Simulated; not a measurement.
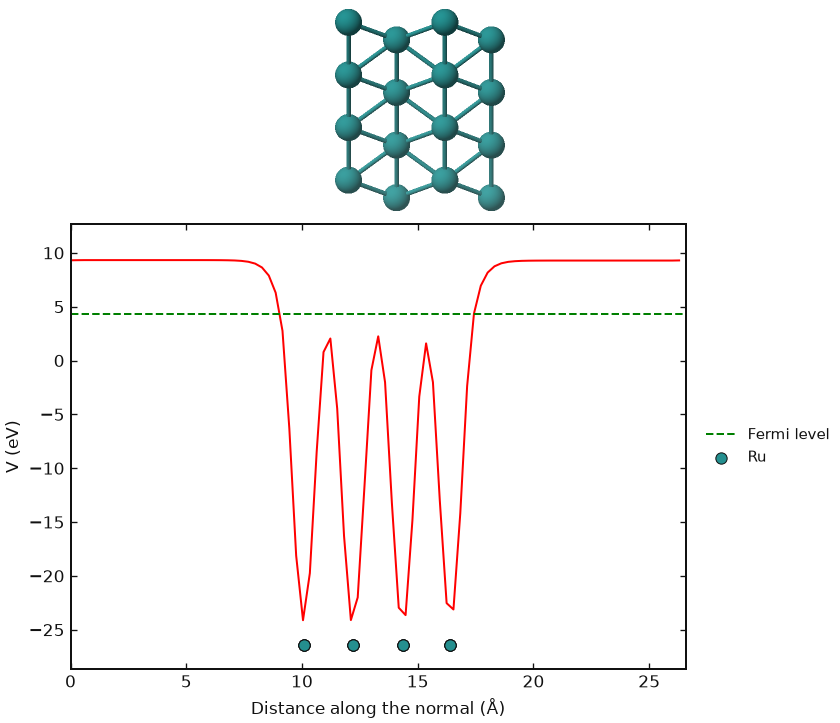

Plane-averaged electrostatic potential energy of an electron across the slab; circles at the bottom mark the heights of the atoms. The structure is drawn too.

This input was run:

```
crystal:
  lattice:
    - [5.3951895485, 0.0, 0.0]
    - [-2.6975947742, 4.6723712072, 0.0]
    - [0.0, 0.0, 26.5871269945]
  atoms:
    - { symbol: Ru, position: [0.3333333333, 0.1666666667, 0.3008974983] }
    - { symbol: Ru, position: [0.3333333333, 0.6666666667, 0.3008974983] }
    - { symbol: Ru, position: [0.8333333333, 0.1666666667, 0.3008974983] }
    - { symbol: Ru, position: [0.8333333333, 0.6666666667, 0.3008974983] }
    - { symbol: Ru, position: [0.1666666667, 0.3333333333, 0.381120871] }
    - { symbol: Ru, position: [0.1666666667, 0.8333333333, 0.381120871] }
    - { symbol: Ru, position: [0.6666666667, 0.3333333333, 0.381120871] }
    - { symbol: Ru, position: [0.6666666667, 0.8333333333, 0.381120871] }
    - { symbol: Ru, position: [0.3332076839, 0.1664942136, 0.4618152907] }
    - { symbol: Ru, position: [0.3332553838, 0.666694502, 0.4618183017] }
    - { symbol: Ru, position: [0.8332341195, 0.1665852085, 0.461834306] }
    - { symbol: Ru, position: [0.8333656859, 0.6665858062, 0.461804242] }
    - { symbol: Ru, position: [0.1670805811, 0.3335958528, 0.5395339308] }
    - { symbol: Ru, position: [0.1667189721, 0.8332787491, 0.5395633078] }
    - { symbol: Ru, position: [0.6663706173, 0.3334119395, 0.5395457364] }
    - { symbol: Ru, position: [0.6664403636, 0.8328090145, 0.5395365844] }
basis:
  ecutwfc: 420
kpoints:
  mp_grid: { grid: [4, 4, 1] }
hamiltonian:
  xc: pbe
  dispersion: d3bj
scf:
  occupations: { method: gaussian, width: 0.1 }
output:
  forces: true
  eigenvalues: true
  write_density: true
  volumetric_format: npy
efield:
  axis: 3
  dipole_correction: true
  ramp_width: 0.04
```

Command:
```bash
dft run input.yaml --threads 8 --pin off --max-ram 20480MiB --backend cpu --events-out ev --progress --plain --runs-dir out
```

What is the work function?

The work function is 4.96 eV on the top face and 5.01 eV on the bottom face. The two vacuum levels nearly agree, so the slab has next to no dipole along its normal.

How thick are slab and vacuum?

The outermost atoms are 6.3 Å apart, which leaves 20.2 Å of vacuum in a cell 26.6 Å high.

The atoms aren't at rest in this cell (largest force 0.6 eV/Å), so the relaxed material can differ.

Time and hardware: the PBE+D3(BJ) single point behind this (16 atoms in its input) needed 12 s (wall time) on 8 threads of Arm Neoverse V2, with a peak memory of 3.4 GiB. The host was shared with other jobs. The program was a development build.
